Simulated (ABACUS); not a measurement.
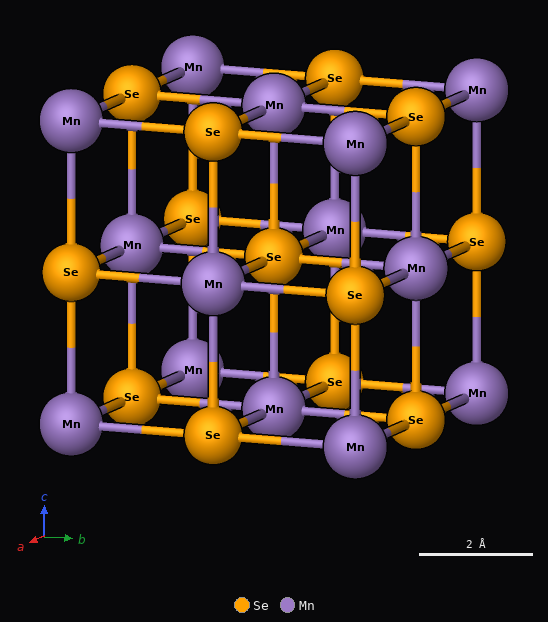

Fig. 1: The structure as given in the input (ball-and-stick view of the cell 4 times as large as that of the calculation, set on its symmetry axes, seen slightly off an axis).

**Band-structure run of MnSe (part 1 of 3)**

MnSe (Fm-3m, 2 atoms in the cell), computed with Kohn-Sham DFT of a periodic cell, PBE, SPMS ONCV 1.0 PBE, spin-polarised (ABACUS 3.10.1).

The structure derives from a Materials Project entry.

## Log
```
ABACUS v3.10.1

               Atomic-orbital Based Ab-initio Computation at UStc

 ------------------------------------------------------------------------------------

 READING GENERAL INFORMATION
                           global_out_dir = OUT.MnSe/
                           global_in_card = INPUT
                               pseudo_dir = ./
                              orbital_dir = ./
                                    DSIZE = 4
                                    GSIZE = 1

 READING UNITCELL INFORMATION
                                    ntype = 2
                  lattice constant (Bohr) = 1.88973
              lattice constant (Angstrom) = 1

 READING ATOM TYPE 1
                               atom label = Se
                      L=0, number of zeta = 2
                      L=1, number of zeta = 2
                      L=2, number of zeta = 2
             number of atom for this type = 1
               magnetization of element 1 = 0

 READING ATOM TYPE 2
                               atom label = Mn
                      L=0, number of zeta = 3
                      L=1, number of zeta = 2
                      L=2, number of zeta = 2
                      L=3, number of zeta = 1
             number of atom for this type = 1
               magnetization of element 2 = 4

                        TOTAL ATOM NUMBER = 2
DIRECT COORDINATES
    atom                   x                   y                   z     mag                  vx                  vy                  vz
taud_Se1            0.5000000000        0.5000000000        0.5000000000  0.0000        0.0000000000        0.0000000000        0.0000000000
taud_Mn1            0.0000000000        0.0000000000        0.0000000000  4.0000        0.0000000000        0.0000000000        0.0000000000

                          Volume (Bohr^3) = 275.906
                             Volume (A^3) = 40.885

 Lattice vectors: (Cartesian coordinate: in unit of a_0)
             +3.86687                  +0                  +0
             +1.93344            +3.34881                  +0
             +1.93344            +1.11627            +3.15729
 Reciprocal vectors: (Cartesian coordinate: in unit of 2 pi/a_0)
            +0.258607           -0.149307           -0.105576
                   -0           +0.298614           -0.105576
                   +0                  -0           +0.316728
 The esolver type has been set to : ksdft_lcao

                PAO radial cut off (Bohr) = 10

 Read in pseudopotential file is 34_Se_16_1.9_2.1_pbe_n_v1.0.upf
                     pseudopotential type = NC
          exchange-correlation functional = PBE
                 nonlocal core correction = 1
                        valence electrons = 16
                                     lmax = 2
                           number of zeta = 3
                     number of projectors = 6
                           L of projector = 0
                           L of projector = 0
                           L of projector = 1
                           L of projector = 1
                           L of projector = 2
                           L of projector = 2
                PAO radial cut off (Bohr) = 10

 Read in pseudopotential file is 25_Mn_15_1.8_2.3_pbe_n_v1.0.upf
                     pseudopotential type = NC
          exchange-correlation functional = PBE
                 nonlocal core correction = 1
                        valence electrons = 15
                                     lmax = 2
                           number of zeta = 4
                     number of projectors = 6
                           L of projector = 0
                           L of projector = 0
                           L of projector = 1
                           L of projector = 1
                           L of projector = 2
                           L of projector = 2
     initial pseudo atomic orbital number = 19
 The readin total magnetization is 4

 SETUP THE ELECTRONS NUMBER
            electron number of element Se = 16
      total electron number of element Se = 16
            electron number of element Mn = 15
      total electron number of element Mn = 15
            AUTOSET number of electrons:  = 31
                           occupied bands = 16
                                   NLOCAL = 44
                                   NBANDS = 28
                                   NBANDS = 28
                                   NLOCAL = 44

%%%%%%%%%%%%%%%%%%%%%%%%%%%%%%%%%%%%%%%%%%%%%%%%%%%%%%%%%%%%%%%%%%%%%%%%%%%%%%%%%%%%%%%%%%%%%%%%%%%%%%%%%%
 Warning: the number of valence electrons in pseudopotential > 6 for Se: [Ar] 3d10 4s2 4p4
 Warning: the number of valence electrons in pseudopotential > 7 for Mn: [Ar] 3d5 4s2
 Pseudopotentials with additional electrons can yield (more) accurate outcomes, but may be less efficient.
 If you're confident that your chosen pseudopotential is appropriate, you can safely ignore this warning.
%%%%%%%%%%%%%%%%%%%%%%%%%%%%%%%%%%%%%%%%%%%%%%%%%%%%%%%%%%%%%%%%%%%%%%%%%%%%%%%%%%%%%%%%%%%%%%%%%%%%%%%%%%

 SETUP THE PLANE WAVE BASIS
 energy cutoff for charge/potential (unit:Ry) = 400
            fft grid for charge/potential = [ 48, 48, 48 ]
                        fft grid division = [ 4, 4, 4 ]
        big fft grid for charge/potential = [ 12, 12, 12 ]
                                     nbxx = 432
                                     nrxx = 27648

 SETUP PLANE WAVES FOR CHARGE/POTENTIAL
                    number of plane waves = 37309
                         number of sticks = 1483

 PARALLEL PW FOR CHARGE/POTENTIAL
     PROC   COLUMNS(POT)             PW
        1            371           9328
        2            371           9328
        3            370           9325
        4            371           9328
 --------------- sum -------------------
        4           1483          37309
                            number of |g| = 354
                                  max |g| = 36.1139
                                  min |g| = 0.100316

----------- Double Check Mixing Parameters Begin ------------
mixing_type: broyden
mixing_beta: 0.4
mixing_gg0: 1
mixing_gg0_min: 0.1
mixing_beta_mag: 1.6
mixing_gg0_mag: 0
mixing_ndim: 8
----------- Double Check Mixing Parameters End ------------

 LATTICE VECTORS: (CARTESIAN COORDINATE: IN UNIT OF A0)
             +3.86687                  +0                  +0
             +1.93344            +3.34881                  +0
             +1.93344            +1.11627            +3.15729
                       right hand lattice = 1
                                   NORM_A = 3.86687
                                   NORM_B = 3.86687
                                   NORM_C = 3.86687
                           ALPHA (DEGREE) = 60
                           BETA  (DEGREE) = 60
                           GAMMA (DEGREE) = 60

 The lattice vectors have been changed (STRU_SIMPLE.cif)

(for optimal symmetric configuration:)
                             BRAVAIS TYPE = 3
                     BRAVAIS LATTICE NAME = 03. Cubic F (face-centered)
                                    ibrav = 3
                                    IBRAV = 3
                                  BRAVAIS = FACE CENTERED CUBIC
                       LATTICE CONSTANT A = 5.46858
Original cell was already a primitive cell.
                        ROTATION MATRICES = 48
              PURE POINT GROUP OPERATIONS = 48
                   SPACE GROUP OPERATIONS = 48
                              POINT GROUP = O_h
               POINT GROUP IN SPACE GROUP = O_h

 SETUP K-POINTS
                                    nspin = 2
                   Input type of k points = Monkhorst-Pack(Gamma)
                                   nkstot = 343
                       right hand lattice = 1
(for reciprocal lattice: )
                             BRAVAIS TYPE = 2
                     BRAVAIS LATTICE NAME = 02. Cubic I (body-centered)
                                    ibrav = 2
                       right hand lattice = 1
(for k-lattice: )
                             BRAVAIS TYPE = 2
                     BRAVAIS LATTICE NAME = 02. Cubic I (body-centered)
                                    ibrav = 2
                       right hand lattice = 1
                        ROTATION MATRICES = 48
                               nkstot_ibz = 20
K-POINTS REDUCTION ACCORDING TO SYMMETRY
     IBZ    DIRECT_X    DIRECT_Y    DIRECT_Z  WEIGHT  ibz2bz
       1  0.00000000  0.00000000  0.00000000  0.0029       0
       2  0.14285714  0.14285714  0.14285714  0.0233       1
       3  0.28571429  0.28571429  0.28571429  0.0233       2
       4  0.42857143  0.42857143  0.42857143  0.0233       3
       5  0.14285714  0.14285714  0.00000000  0.0175       8
       6  0.28571429  0.14285714  0.28571429  0.0700       9
       7  0.42857143  0.28571429  0.42857143  0.0700      10
       8 -0.42857143  0.42857143  0.42857143  0.0700      11
       9  0.42857143  0.28571429  0.28571429  0.0700      12
      10  0.28571429  0.14285714  0.14285714  0.0350      13
      11  0.28571429  0.28571429  0.00000000  0.0175      16
      12  0.42857143  0.42857143  0.14285714  0.0700      17
      13 -0.28571429  0.42857143  0.42857143  0.0700      18
      14 -0.42857143  0.28571429  0.28571429  0.0350      19
      15  0.42857143  0.42857143  0.00000000  0.0175      24
      16 -0.14285714  0.42857143  0.42857143  0.0350      25
      17  0.42857143  0.28571429  0.14285714  0.0700      66
      18 -0.42857143  0.42857143  0.28571429  0.1399      67
      19 -0.42857143  0.42857143  0.14285714  0.0700      74
      20 -0.28571429  0.42857143  0.28571429  0.0700      75

                               nkstot now = 20
[... K-POINTS DIRECT COORDINATES: 20 rows ...]

           k-point number in this process = 20
       minimum distributed K point number = 20
[... stars of the k points ...]
                             nks(nspin=2) = 40
                          nkstot(nspin=2) = 40

[... K-POINTS CARTESIAN COORDINATES: 40 rows ...]

[... K-POINTS DIRECT COORDINATES: 40 rows ...]

 SETUP PLANE WAVES FOR WAVE FUNCTIONS
     energy cutoff for wavefunc (unit:Ry) = 100
              fft grid for wave functions = [ 48, 48, 48 ]
                    number of plane waves = 5961
                         number of sticks = 433

 PARALLEL PW FOR WAVE FUNCTIONS
     PROC   COLUMNS(POT)             PW
        1            109           1492
        2            108           1489
        3            108           1489
        4            108           1491
 --------------- sum -------------------
        4            433           5961

 SET NONLOCAL PSEUDOPOTENTIAL PROJECTORS
 SET NONLOCAL PSEUDOPOTENTIAL PROJECTORS
 max number of nonlocal projetors among all species is 6

 -------------------------------------------
 SELF-CONSISTENT
 -------------------------------------------

 SETUP SEARCHING RADIUS FOR PROGRAM TO SEARCH ADJACENT ATOMS
                  longest orb rcut (Bohr) = 7
   longest nonlocal projector rcut (Bohr) = 2.34
                     search radius (Bohr) = 18.7
              searching radius is (Bohr)) = 18.7
         searching radius unit is (Bohr)) = 1.89
                         PeriodicBoundary = 1
                        Radius(unit:lat0) = 9.89
                                   glayer = [ 5, 5, 5 ]
                             glayer_minus = [ 4, 4, 4 ]

Find the coordinate range of the input atom(unit:lat0).
                                  min_tau = [ -30.9, -17.9, -12.6 ]
                                  max_tau = [ 34.8, 20.1, 14.2 ]
                                BoxNumber = [ 9, 9, 9 ]

 SETUP EXTENDED REAL SPACE GRID FOR GRID INTEGRATION
                          real space grid = [ 48, 48, 48 ]
                 big cell numbers in grid = [ 12, 12, 12 ]
             meshcell numbers in big cell = [ 4, 4, 4 ]
                        extended fft grid = [ 15, 15, 15 ]
                dimension of extened grid = [ 43, 43, 43 ]
                            UnitCellTotal = 125
              Atom number in sub-FFT-grid = 2
    Local orbitals number in sub-FFT-grid = 44
                                ParaV.nnr = 30258
                                 init_chg = atomic

 LCAO ALGORITHM --------------- ION=   1  ELEC=   1--------------------------------
          total magnetism (Bohr mag/cell) = 4.48573
       absolute magnetism (Bohr mag/cell) = 4.48573
                        nelec for spin up = 17.7429
                      nelec for spin down = 13.2571

 Density error is 0.0470056542617
----------------------------------------------------------
     Energy           Rydberg                 eV
----------------------------------------------------------
 E_KohnSham     -441.0845133774      -6001.2626814896
 E_Harris       -438.7988717137      -5970.1649312767
 E_Fermi        0.8174292946         11.1216961192
----------------------------------------------------------

 LCAO ALGORITHM --------------- ION=   1  ELEC=   2--------------------------------
          total magnetism (Bohr mag/cell) = 4.84989
       absolute magnetism (Bohr mag/cell) = 4.85017
                        nelec for spin up = 17.9249
                      nelec for spin down = 13.0751

 Density error is 0.028257423759
----------------------------------------------------------
     Energy           Rydberg                 eV
----------------------------------------------------------
 E_KohnSham     -441.1031267997      -6001.5159300927
 E_Harris       -440.9526643397      -5999.4687833015
 E_Fermi        0.8687913291         11.8205124484
----------------------------------------------------------

 LCAO ALGORITHM --------------- ION=   1  ELEC=   3--------------------------------
          total magnetism (Bohr mag/cell) = 4.77829
       absolute magnetism (Bohr mag/cell) = 4.7785
                        nelec for spin up = 17.8891
                      nelec for spin down = 13.1109

 Density error is 0.0121769926337
----------------------------------------------------------
     Energy           Rydberg                 eV
----------------------------------------------------------
 E_KohnSham     -441.1042027884      -6001.5305696703
 E_Harris       -440.8243518136      -5997.7230018214
 E_Fermi        0.8608836408         11.7129228302
----------------------------------------------------------

 LCAO ALGORITHM --------------- ION=   1  ELEC=   4--------------------------------
          total magnetism (Bohr mag/cell) = 4.75183
       absolute magnetism (Bohr mag/cell) = 4.75212
                        nelec for spin up = 17.8759
                      nelec for spin down = 13.1241

 Density error is 0.00674516029263
----------------------------------------------------------
     Energy           Rydberg                 eV
----------------------------------------------------------
 E_KohnSham     -441.1044935927      -6001.5345262647
 E_Harris       -440.9223450287      -5999.0562679121
 E_Fermi        0.8600427965         11.7014825560
----------------------------------------------------------

 LCAO ALGORITHM --------------- ION=   1  ELEC=   5--------------------------------
          total magnetism (Bohr mag/cell) = 4.75075
       absolute magnetism (Bohr mag/cell) = 4.75108
                        nelec for spin up = 17.8754
                      nelec for spin down = 13.1246

 Density error is 0.0016356552727
----------------------------------------------------------
     Energy           Rydberg                 eV
----------------------------------------------------------
 E_KohnSham     -441.1045681324      -6001.5355404299
 E_Harris       -441.1777073705      -6002.5306508152
 E_Fermi        0.8645074441         11.7622272038
----------------------------------------------------------

 LCAO ALGORITHM --------------- ION=   1  ELEC=   6--------------------------------
          total magnetism (Bohr mag/cell) = 4.75089
       absolute magnetism (Bohr mag/cell) = 4.75116
                        nelec for spin up = 17.8754
                      nelec for spin down = 13.1246

 Density error is 0.000724919216086
----------------------------------------------------------
     Energy           Rydberg                 eV
----------------------------------------------------------
 E_KohnSham     -441.1045715903      -6001.5355874770
 E_Harris       -441.1418144721      -6002.0423028791
 E_Fermi        0.8644406753         11.7613187675
----------------------------------------------------------

 LCAO ALGORITHM --------------- ION=   1  ELEC=   7--------------------------------
          total magnetism (Bohr mag/cell) = 4.75198
       absolute magnetism (Bohr mag/cell) = 4.75225
                        nelec for spin up = 17.876
                      nelec for spin down = 13.124

 Density error is 0.00028129182361
----------------------------------------------------------
     Energy           Rydberg                 eV
----------------------------------------------------------
 E_KohnSham     -441.1045733232      -6001.5356110546
 E_Harris       -441.1068121679      -6001.5660720988
 E_Fermi        0.8642418918         11.7586141784
----------------------------------------------------------

 LCAO ALGORITHM --------------- ION=   1  ELEC=   8--------------------------------
          total magnetism (Bohr mag/cell) = 4.75229
       absolute magnetism (Bohr mag/cell) = 4.75256
                        nelec for spin up = 17.8761
                      nelec for spin down = 13.1239

 Density error is 7.76984217948e-05
----------------------------------------------------------
     Energy           Rydberg                 eV
```
